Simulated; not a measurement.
# Single-point calculation of C₂H₈AlAs

The run: single-point calculation of C₂H₈AlAs (AlMe2(AsH2)). Method and program: RKS BHLYP-D4/def2-TZVP.

The geometry comes from this level: PBE-D4/def2-SVP.

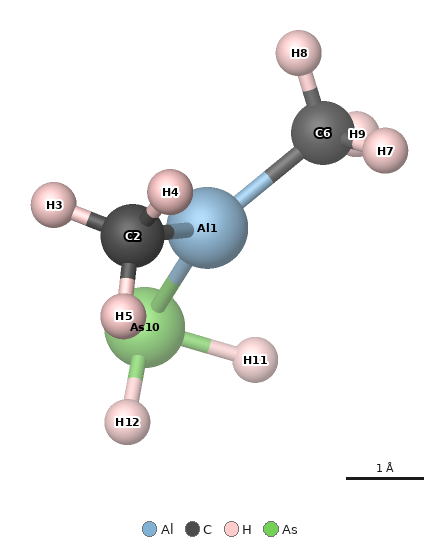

Fig. 1: The structure as given in the input (ball-and-stick view, seen at a tilt; atoms are numbered from 1 in the order of the input). Sticks mark near contacts. Bond lengths as drawn: Al–As 2.46 Å, Al–C 1.97 Å, As–H 1.54 Å and C–H 1.11 Å.

**Input file**
```yaml
crystal:
  periodic: [false, false, false]
  atoms:
    - {symbol: Al, position_ang: [-0.072454, -0.080594, 0.130294]}
    - {symbol: C, position_ang: [1.891542, 0.049680, 0.236450]}
    - {symbol: H, position_ang: [2.236853, -0.163498, 1.272566]}
    - {symbol: H, position_ang: [2.271312, 1.055329, -0.039529]}
    - {symbol: H, position_ang: [2.392276, -0.697936, -0.415144]}
    - {symbol: C, position_ang: [-1.189232, 1.516512, -0.157840]}
    - {symbol: H, position_ang: [-0.932173, 2.003532, -1.124242]}
    - {symbol: H, position_ang: [-0.991165, 2.274616, 0.632038]}
    - {symbol: H, position_ang: [-2.278112, 1.309476, -0.164319]}
    - {symbol: As, position_ang: [-1.147956, -2.251714, 0.565544]}
    - {symbol: H, position_ang: [-2.084470, -2.035861, -0.639789]}
    - {symbol: H, position_ang: [-0.096421, -2.979531, -0.296018]}
basis:
  gaussian: {orbitals: def2-TZVP, initial_orbitals: start.molden}
hamiltonian: {xc: {name: BHLYP}, dispersion: d4}
scf: {omitted_lower_state_checks: [starts]}
output: {orbitals: {seedname: orbitals}}
```

Launched with:
```bash
dft run in.yaml --threads 4 --pin off --events-out ev --progress --plain --max-ram 3916MiB
```

**Log**
```
Functional definition: BHLYP
  name "BHLYP"
  cite "Becke, J. Chem. Phys. 98, 1372 (1993) doi:10.1063/1.464304"
  cite "Becke, Phys. Rev. A 38, 3098 (1988) doi:10.1103/PhysRevA.38.3098"
  cite "Lee, Yang & Parr, Phys. Rev. B 37, 785 (1988) doi:10.1103/PhysRevB.37.785"
  parameter a = 0.5
  exchange = (1 - a)*b88_x + a*exact_x
  correlation = lyp_c
these checks for a lower state are left out or cut short: starts
1544 factors; their error is unknown
mean field evaluation 1: about -69642.0234 eV, gradient 9.4e0 eV
mean field evaluation 2: about -69642.1076 eV, gradient 1.2e-1 eV
mean field evaluation 4: about -69642.6361 eV, gradient 7.3e-4 eV
mean field -69642.63611323 eV, -2559.3196716872 hartree, gradient 1.1e-5 eV, S^2 0.000000; 0 other end points of the search recorded, 0 dependent functions left out
reference -69642.63632291 eV, -2559.3196793926 hartree; 33, 33 occupied and 162, 162 virtual orbitals, 1544 factors
Total energy: -69642.94207417 eV, -2559.3309155443 hartree
Checks for a lower state left out: starts
```

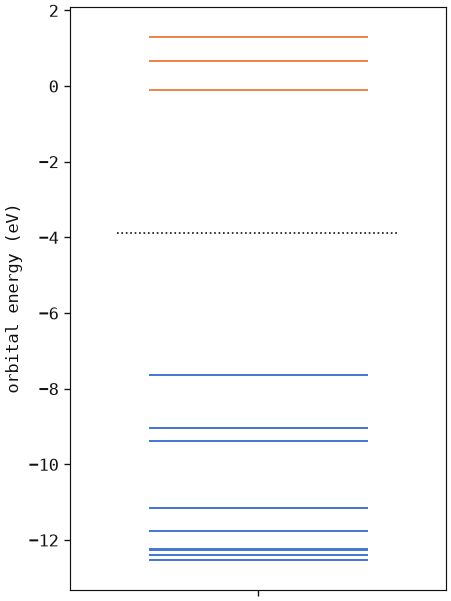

Fig. 2: Orbital energies near the frontier; the dotted line parts filled from empty levels, and levels within 0.02 eV of each other stand side by side. Highest filled −7.64 eV, lowest empty −0.11 eV, 7.53 eV apart.

**Summary**

```tsv
quantity	value
outcome	converged
total energy	−69642.9421 eV
mean-field energy	−69642.6363 eV
dispersion energy	−0.3058 eV
SCF solution under orbital rotations	stable
HOMO	−7.64 eV
LUMO	−0.11 eV
hardware	4 threads of Arm Neoverse V2, 95 GiB of memory available, shared host
wall time	2.8 s (CPU time 10 s)
peak memory	0.56 GiB
```
